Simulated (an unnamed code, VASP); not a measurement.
# TlCl in two plane-wave programs

Wanted: the spread between two codes on one cell, functional and k mesh. The cell comes out of the VASP series on this material, whose earlier steps may have relaxed, scaled or displaced it; both programs get it as it stands.

Program: the unnamed code. Level of theory: plane waves, with VASP 6.6.1 beside it; relaxation of cell and atoms at LDA. Results are calculated unless marked as measured.

### 1. The structure

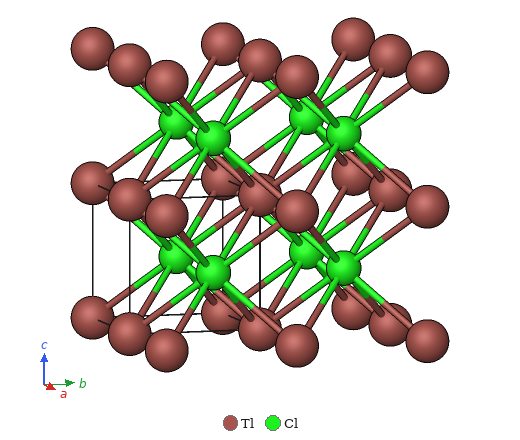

The cell as given, slightly off an axis (thallium brown, chlorine green). 2×2×2 cells are drawn. Some periodic images of atoms are drawn too.

### 2. The unnamed code: relaxation of cell and atoms, LDA

The unnamed code runs on its default PAW (the set named soft_2) files.

The relaxed volume is the usual yardstick between codes: its relative difference is about their pressure difference at one cell divided by the bulk modulus.

input.yaml reads:

```yaml
crystal:
  lattice:
    - [3.6942464565, 0.0, 0.0]
    - [0.0, 3.6942464565, 0.0]
    - [0.0, 0.0, 3.6942464565]
  atoms:
    - { symbol: Tl, position: [0.0, 0.0, 0.0] }
    - { symbol: Cl, position: [0.5, 0.5, 0.5] }
hamiltonian:
  xc: lda
  pseudopotentials: { kind: paw }
kpoints:
  mp_grid: { grid: [6, 6, 6] }
scf:
  occupations: { method: gaussian, width: 0.03 }
relax:
  f_tol: 0.01
  max_steps: 60
  cell: { stress_tol: 0.05 }
output:
  forces: true
  stress: true
```

Run with:

```bash
dft run input.yaml --threads 4 --pin off --max-ram 9216MiB --backend cpu --events-out ev --progress --plain --runs-dir out
```

Numbers of over 12 decimals in the logs are rounded to 6 here.

The log of the run:

```text
Engine: dft, x86_64-unknown-linux-gnu
Pseudopotentials: kind: paw
Pseudopotential: Tl, paw, valence charge 13, recommended cutoff 420 eV (normal), Tl.paw
Pseudopotential: Cl, paw, valence charge 7, recommended cutoff 420 eV (normal), Cl.paw
Functional definition: SPW92
  exchange = slater_x
  correlation = pw_c
Crystal: 2 atoms, lattice volume = 50.417 Å³
Basis set: ecut = 420 eV, 1021 PW (Γ)
Bands: 14, of which v1, the nominal top of the filled ones, is band 10 counted from 1 (9 counted from 0)
Symmetry: 48 space group operations
Space group: Pm-3m (ITA 221), of the structure as read, at distance tolerance 3.7e-5 Å
k-points: 20 of 216
Non-local potential: Tl, projectors of the file, l = 0: 2, l = 1: 2, l = 2: 2, l = 3: 1
Non-local potential: Cl, projectors of the file, l = 0: 2, l = 1: 2, l = 2: 2
PAW form: soft (Blöchl's): semilocal exchange-correlation on the pseudo side does not see the compensation charge
PAW frozen core: Tl, regenerated for the run's functional, and the local potential with it (the file was generated under x = pbe(κ = 0.804, μ = 0.219515), c = pbe(β = 0.066725))
PAW frozen core: Cl, regenerated for the run's functional, and the local potential with it (the file was generated under x = pbe(κ = 0.804, μ = 0.219515), c = pbe(β = 0.066725))
PAW one-centre angular grid: Tl, 590 points (default); XC on 64 Gauss nodes
PAW one-centre angular grid: Cl, 110 points (default); XC on 64 Gauss nodes
Initial density: superposition of atomic densities (neutral atoms: chi_scale 0, normalization atom), corrected by the library's trained network
Initial wavefunctions: pseudopotential atomic-orbital guess
Functional: x = slater, c = lda
SCF iter   1: F=—  HF=-12192.466192 eV  |F-HF|=—  |Δ(HF+E_count)|=         —  Δρ=6.91e-3  dr2=3.17e-2  ethr=1.77e-3  ⟨swp⟩=6.3  Hψ=1568  notcnv=0
preconditioner: auto → none  [insulator: Δε(μ)=1.457 eV  Ē_g=13.517 eV  σ=0.030 eV  W_gap=1.00  n_scr=6 (ndim 8)  ℏωp=23.4 eV  f_vac=0.000  D(μ)=0.00/eV (n_scr^D=0)  ε∞_Penn≈4.0]
SCF iter   2: F=—  HF=-12192.454309 eV  |F-HF|=—  |Δ(HF+E_count)|=   1.19e-2  Δρ=2.71e-3  dr2=2.34e-3  ethr=1.59e-4  ⟨swp⟩=2.8  Hψ=690  notcnv=0
SCF iter   3: F=—  HF=-12192.453581 eV  |F-HF|=—  |Δ(HF+E_count)|=   7.28e-4  Δρ=1.08e-3  dr2=3.71e-4  ethr=1.17e-5  ⟨swp⟩=2.0  Hψ=479  notcnv=0
SCF iter   4: F=—  HF=-12192.453490 eV  |F-HF|=—  |Δ(HF+E_count)|=   9.08e-5  Δρ=4.81e-4  dr2=7.39e-5  ethr=1.86e-6  ⟨swp⟩=2.0  Hψ=452  notcnv=0
SCF iter   5: F=—  HF=-12192.453468 eV  |F-HF|=—  |Δ(HF+E_count)|=   2.26e-5  Δρ=1.03e-4  dr2=3.05e-6  ethr=3.69e-7  ⟨swp⟩=2.5  Hψ=418  notcnv=0
SCF iter   6: F=-12192.453467 eV  HF=-12192.453467 eV  |F-HF|=2.02e-8  |Δ(HF+E_count)|=   1.02e-6  Δρ=1.21e-5  dr2=4.56e-8  ethr=5.00e-10  ⟨swp⟩=3.0  Hψ=1116  notcnv=0
SCF 1 converged in 6 iterations: F = -12192.453467 eV  dr2 = 4.56e-8
  greatest PAW one-centre occupation: 0.966 electrons in one spin orbital (limit 2), on the Tl atom at site 0 (counted from 0), in its partial waves of l = 2
relax step   1: F+E_penalty+E_count = -12192.45346653 eV  Δ(F+E_penalty+E_count) = +0.000e0 eV  max|allowed force component| = 8.217e-31 eV/Å  Δτ_max = 0.0000 Å  P = +0.007 GPa  Ω = 50.417 Å³  (6 SCF iters, dr2 threshold 1.00e-7 eV, accepted)
Initial density: handed on by an earlier stage of this run
Initial wavefunctions: pseudopotential atomic-orbital guess (no wavefunctions were taken with the density)
iter 1 solved again at ethr=2.68e-7 eV; its pass at ethr=3.10e-3 eV (dr2=5.37e-5 eV) is discarded
SCF iter   1: F=—  HF=-12192.453461 eV  |F-HF|=—  |Δ(HF+E_count)|=         —  Δρ=1.21e-5  dr2=4.58e-8  ethr=2.68e-7  ⟨swp⟩=3.8  Hψ=2415  notcnv=0
eigensolver tolerance schedule: the retry pair's looser diagonalisation over-reported the residual by 1169.17 of it (diagonalisation noise at 0.11 of the residual, at the tolerance the schedule requests for it); recorded, not acted on — ethr = c·dr2/N_el stays at c = 1.0e-1
preconditioner: auto → none  [insulator: Δε(μ)=1.568 eV  Ē_g=13.578 eV  σ=0.030 eV  W_gap=1.00  n_scr=6 (ndim 8)  ℏωp=23.4 eV  f_vac=0.000  D(μ)=0.00/eV (n_scr^D=0)  ε∞_Penn≈4.0]
SCF iter   2: F=—  HF=-12192.453467 eV  |F-HF|=—  |Δ(HF+E_count)|=   5.06e-6  Δρ=5.74e-6  dr2=6.54e-9  ethr=2.29e-10  ⟨swp⟩=2.1  Hψ=432  notcnv=0
SCF iter   3: F=—  HF=-12192.453467 eV  |F-HF|=—  |Δ(HF+E_count)|=  7.26e-10  Δρ=1.33e-6  dr2=5.33e-10  ethr=3.27e-11  ⟨swp⟩=1.0  Hψ=280  notcnv=0
SCF iter   4: F=—  HF=-12192.453467 eV  |F-HF|=—  |Δ(HF+E_count)|=  9.09e-12  Δρ=2.00e-7  dr2=2.69e-11  ethr=2.67e-12  ⟨swp⟩=2.6  Hψ=441  notcnv=0
SCF iter   5: F=-12192.453467 eV  HF=-12192.453467 eV  |F-HF|=0.00e0  |Δ(HF+E_count)|=  1.27e-11  Δρ=7.69e-8  dr2=1.41e-12  ethr=1.00e-12  ⟨swp⟩=5.0  Hψ=1130  notcnv=0
SCF 2 converged in 5 iterations: F = -12192.453467 eV  dr2 = 1.41e-12
relax step   2: F+E_penalty+E_count = -12192.45346654 eV  Δ(F+E_penalty+E_count) = -8.253e-9 eV  max|allowed force component| = 3.928e-30 eV/Å  Δτ_max = 0.0000 Å  P = +0.007 GPa  Ω = 50.417 Å³  stress off target by 7.24e-3 GPa  SCF on the basis re-selected at this cell (its energy is not comparable with the rows above)  (5 SCF iters)
basis re-selected at this cell: Δ(F+E_penalty+E_count) = -8.253e-9 eV, ΔP = +0.000 GPa vs the last step (what re-selecting the basis moved, of the pressure what is left beyond the Pulay correction that the steps carried, after the strain that the cell walked since its last selection, with what the two solves' SCF thresholds leave and, on support functions, any second-order correction that the steps lacked; it is no m [...]
SCF converged after 5 iterations
Free energy (F): -12192.453467 eV
Harris-Foulkes:  -12192.453467 eV  (|F-HF|=0.00e0)
Internal energy: -12192.453467 eV  (E = F + TS)
E sigma→0 (E₀):  -12192.453467 eV
Fermi energy:    7.310332 eV
--- Per-component energies (eV) ---
  E_band       = -19.629942
  E_kinetic    = 492.874251
  E_local      = -1112.345019  (includes V_loc(G=0)·N_el)
  E_nonlocal   = 352.343900
  E_hartree    = 390.979130
  E_xc         = -335.446567
  E_vxc        = -265.051374  (∫ρ·V_xc dr)
  E_paw        = -10490.985022  (= ΣΔE_a)
  E_vpaw       = -269.410093  (= ΣTr[D̂ρ^β])
  E_aug_tail   = 0.000130  (compensation charges beyond the density's cutoff)
  E_ewald      = -1489.923201
  E_core_change = 0.048931  (= ΣΔE_core)
  E_smearing   = -0.000000  (= −TS)
  E_closure    = -0.000000  (closes the sum)
  Σ components = -12192.453467   (vs F -12192.453467, Δ=0.00e0)
--- Forces (eV/Å), atoms counted from 1 ---
  atom   1  Tl    -0.00000000     0.00000000     0.00000000
  atom   2  Cl     0.00000000    -0.00000000    -0.00000000
  max |Σ_I F_I| component: 7.66e-30 eV/Å
--- Stress (GPa, compression-positive) ---
        0.007238       0.000000       0.000000
        0.000000       0.007238       0.000000
        0.000000       0.000000       0.007238
  P = ⅓ Tr σ = 0.0072 GPa (0.072 kbar)
--- Relaxed structure (1 steps of the walk, 1 accepted, 1 SCFs on fresh bases) ---
  F+E_penalty+E_count = -12192.45346654 eV   max|allowed force component| = 3.928e-30 eV/Å   (the final SCF, on the basis selected at the relaxed cell)
  cell:  # Å, volume = 50.4171 Å³
    - [3.6942464565, 0.0, 0.0]
    - [0.0, 3.6942464565, 0.0]
    - [0.0, 0.0, 3.6942464565]
  atoms:
    - { symbol: Tl, position: [0.0, 0.0, 0.0] }
    - { symbol: Cl, position: [0.5, 0.5, 0.5] }
```

Wall time 0.66 s (4 threads of Intel Xeon at 2.60GHz (Ice Lake), shared host); peak memory 0.38 GiB.

### 3. VASP: relaxation of cell and atoms, LDA

The same cell, functional (in two slightly different forms), mesh and smearing now go to VASP, with its own data sets and cutoff.

Lines of VASP's logs that name or quote its potential files are left out.

INCAR reads:

```
SYSTEM = TlCl
PREC = Accurate
ENCUT = 450
EDIFF = 1E-06
NELM = 100
ISMEAR = 0
SIGMA = 0.03
LREAL = .FALSE.
ALGO = Normal
GGA = CA
NBANDS = 16
LORBIT = 11
LWAVE = .FALSE.
LCHARG = .FALSE.
KPAR = 4
IBRION = 2
NSW = 50
ISIF = 3
EDIFFG = -0.006
```

POSCAR reads:

```
TlCl
1.0
    3.6942464565      0.0000000000      0.0000000000
    0.0000000000      3.6942464565      0.0000000000
    0.0000000000      0.0000000000      3.6942464565
Tl Cl
1 1
Direct
    0.0000000000      0.0000000000      0.0000000000
    0.5000000000      0.5000000000      0.5000000000
```

KPOINTS reads:

```
Automatic mesh
0
Gamma
6 6 6
0 0 0
```

The projector-augmented-wave data sets are Tl_d and Cl (LDA family, release 64).

Run with:

```bash
mpirun -np 4 vasp_std
```

The log of the run:

```text
[banner, memory and clock lines left out]
running    4 mpi-ranks, on    1 nodes
 distrk:  each k-point on    1 cores,    4 groups
 distr:  one band on    1 cores,    1 groups

 POSCAR found type information on POSCAR TlCl
 POSCAR found :  2 types and       2 ions
 LDA part: xc-table for (Slater(with rela. corr.)+CA(PZ))
 , standard interpolation
 POSCAR, INCAR and KPOINTS ok, starting setup
 FFT: planning ... GRIDC
 FFT: planning ... GRID_SOFT
 FFT: planning ... GRID
 WAVECAR not read
 entering main loop
       N       E                     dE             d eps       ncg     rms          rms(c)
DAV:   1     0.882124796361E+02    0.88212E+02   -0.96663E+03   664   0.101E+03
DAV:   2    -0.441056111482E+01   -0.92623E+02   -0.89819E+02   816   0.224E+02
DAV:   3    -0.728079278958E+01   -0.28702E+01   -0.28668E+01   776   0.367E+01
DAV:   4    -0.729914477089E+01   -0.18352E-01   -0.18351E-01   824   0.339E+00
DAV:   5    -0.729939667499E+01   -0.25190E-03   -0.25190E-03   776   0.369E-01    0.400E+00
DAV:   6    -0.703069487072E+01    0.26870E+00   -0.51338E-01   720   0.424E+00    0.257E+00
DAV:   7    -0.701022388250E+01    0.20471E-01   -0.74471E-02   760   0.148E+00    0.142E+00
DAV:   8    -0.700623356428E+01    0.39903E-02   -0.13088E-02   760   0.786E-01    0.252E-01
DAV:   9    -0.700595529829E+01    0.27827E-03   -0.87142E-04   768   0.182E-01    0.969E-02
DAV:  10    -0.700597656799E+01   -0.21270E-04   -0.22678E-04   752   0.883E-02    0.487E-02
DAV:  11    -0.700596799079E+01    0.85772E-05   -0.33572E-05   784   0.377E-02    0.186E-02
DAV:  12    -0.700596811134E+01   -0.12055E-06   -0.19971E-06   728   0.893E-03
   1 F= -.70059681E+01 E0= -.70059681E+01  d E =-.700597E+01
 curvature:   0.00 expect dE= 0.000E+00 dE for cont linesearch  0.000E+00
 trial: gam= 0.00000 g(F)=  0.000E+00 g(S)=  0.114E-04 ort = 0.000E+00 (trialstep = 0.100E+01)
 search vector abs. value=  0.114E-04
 bond charge predicted
       N       E                     dE             d eps       ncg     rms          rms(c)
DAV:   1    -0.700613182551E+01   -0.16383E-03   -0.27212E-03   688   0.428E-01    0.739E-02
DAV:   2    -0.700599192303E+01    0.13990E-03   -0.27036E-04   728   0.123E-01    0.231E-02
DAV:   3    -0.700597383871E+01    0.18084E-04   -0.62047E-05   744   0.638E-02    0.179E-02
DAV:   4    -0.700597329311E+01    0.54560E-06   -0.19376E-06   648   0.105E-02
   2 F= -.70059733E+01 E0= -.70059733E+01  d E =-.518176E-05
 trial-energy change:   -0.000005  1 .order   -0.000009   -0.000011   -0.000007
 step:   2.3626(harm=  2.3626)  dis= 0.00000  next Energy=    -7.005982 (dE=-0.135E-04)
 reached required accuracy - stopping structural energy minimisation
```

Parts of OUTCAR (step 3):

```text
ion  position               nearest neighbor table
   1  0.000  0.000  0.000-   2 3.20   2 3.20   2 3.20   2 3.20   2 3.20   2 3.20   2 3.20   2 3.20

  LATTYP: Found a simple cubic cell.
 ALAT       =     3.6942464565

 Subroutine GETGRP returns: Found 48 space group operations
 (whereof 48 operations were pure point group operations)

The static configuration has the point symmetry O_h .

 Found     20 irreducible k-points:

   k-points           NKPTS =     20   k-points in BZ     NKDIM =     20   number of bands    NBANDS=     16

   dimension x,y,z NGX =    28 NGY =   28 NGZ =   28
   dimension x,y,z NGXF=    56 NGYF=   56 NGZF=   56

   ENCUT  =  450.0 eV  33.07 Ry    5.75 a.u.   6.39  6.39  6.39*2*pi/ulx,y,z

   NELECT =      20.0000    total number of electrons

 k-points in reciprocal lattice and weights: Automatic mesh
   0.00000000  0.00000000  0.00000000       0.005
   0.16666667  0.00000000  0.00000000       0.028
   0.33333333  0.00000000  0.00000000       0.028
   0.50000000  0.00000000  0.00000000       0.014
   0.16666667  0.16666667  0.00000000       0.056
   0.33333333  0.16666667  0.00000000       0.111
   0.50000000  0.16666667  0.00000000       0.056
   0.33333333  0.33333333  0.00000000       0.056
   0.50000000  0.33333333  0.00000000       0.056
[...]
0.50000000  0.50000000  0.33333333       0.028
   0.50000000  0.50000000  0.50000000       0.005

 average (electrostatic) potential at core
       1 -84.4015       2 -94.6138

 E-fermi :   4.0447

 k-point     1 :       0.0000    0.0000    0.0000
  band No.  band energies     occupation
    ...
      6      -6.0701      2.00000
      7      -1.1507      2.00000
      8       1.7312      2.00000
      9       1.7312      2.00000
     10       1.7312      2.00000
     11      11.1324      0.00000
     12      11.1324      0.00000
     13      11.8804      0.00000
     14      11.8804      0.00000
     15      11.8804      0.00000
    ...

 k-point     2 :       0.1667    0.0000    0.0000
  band No.  band energies     occupation
    ...
      6      -6.0672      2.00000
      7      -1.5430      2.00000
      8       1.8661      2.00000
      9       1.8661      2.00000
     10       2.0709      2.00000
     11       9.3901      0.00000
     12      11.2795      0.00000
     13      11.4326      0.00000
     14      11.4326      0.00000
     15      13.0740      0.00000
    ...

 k-point     3 :       0.3333    0.0000    0.0000
  band No.  band energies     occupation
    ...
      6      -6.0613      2.00000
      7      -2.2030      2.00000
      8       2.1546      2.00000
      9       2.1546      2.00000
     10       2.9326      2.00000
     11       6.9150      0.00000
     12      10.5764      0.00000
     13      10.5764      0.00000
     14      11.6555      0.00000
     15      15.5480      0.00000
    ...

  Total        0.0072417      0.0072417      0.0072417      0.0000000      0.0000000     -0.0000000
  in kB        0.2299227      0.2299227      0.2299227      0.0000000      0.0000000     -0.0000000
  external PRESSURE =       0.2299227 kB  Pullay stress =       0.0000000 kB

  energy-cutoff  :      450.00
  volume of cell :       50.46
      direct lattice vectors                 reciprocal lattice vectors
     3.695365348  0.000000000 -0.000000000     0.270609238  0.000000000  0.000000000
    -0.000000000  3.695365348  0.000000000    -0.000000000  0.270609238 -0.000000000
    -0.000000000  0.000000000  3.695365348     0.000000000  0.000000000  0.270609238

 POSITION                                       TOTAL-FORCE (eV/Angst)
 -----------------------------------------------------------------------------------
      0.00000      0.00000      0.00000         0.000000      0.000000      0.000000
      1.84768      1.84768      1.84768        -0.000000      0.000000      0.000000
 -----------------------------------------------------------------------------------
    total drift:                               -0.000000      0.000000      0.000000

  FREE ENERGIE OF THE ION-ELECTRON SYSTEM (eV)
  ---------------------------------------------------
  free  energy   TOTEN  =        -7.0059732931 eV

  energy  without entropy=       -7.0059732931  energy(sigma->0) =       -7.00597329

 reached required accuracy - stopping structural energy minimisation

 total charge
# of ion       s       p       d       tot
------------------------------------------
    1        1.307   0.157   9.662  11.125
    2        1.603   3.470   0.000   5.073
--------------------------------------------------
tot          2.910   3.627   9.662  16.198

[... 3 further parts left out ...]
```

### 4. Side by side

Known differences besides the PAW data sets themselves: the two LDA forms differ slightly; both relaxations stop at a tolerance, which leaves soft axes loose, and VASP keeps its plane-wave basis; the cutoff is 420 eV in the unnamed code and 450 eV in VASP; the unnamed code makes its cores anew for this functional, VASP keeps those of its LDA data sets; the unnamed code adds a Pulay correction to the stress that steers its cell, VASP none. Total energies have different zeros and are not compared.

Compared:

```tsv
quantity	unnamed code	VASP	difference
volume (Å³)	50.42	50.46	-0.09 %
edge a after relaxation, in the typed setting (Å)	3.694	3.695	-0.03 %
```

The walks stopped with 0.01 GPa left in the unnamed code and 0.02 GPa in VASP; each walk ends within a tolerance, so the volume difference is uncertain by about these residues over the bulk modulus, most in soft cells.

### 5. What came out

* difference in volume (relaxation of cell and atoms, LDA): -0.091 %

The difference in volume is -0.091 % (relaxation of cell and atoms, LDA), within the 1.2 % picked in this series as the mark of a large difference, as far as the stopping tolerances let one tell. 1 further run on this material is not shown. Differences of this kind measure data sets and numerical settings, not the functional's error against experiment.

[Lines on the potential files, build, host, timing and source positions are cut from VASP's logs without a mark.]

[Logs are printed without paths, hosts, clocks, repeated set-up lines and the standing remarks that a program may print on its own settings, such as how far it seeks lower states.]

[Hosts, paths, dates, database ids (printed as entryN), source tags and the programs' standing remarks are cut or masked in the printed files.]
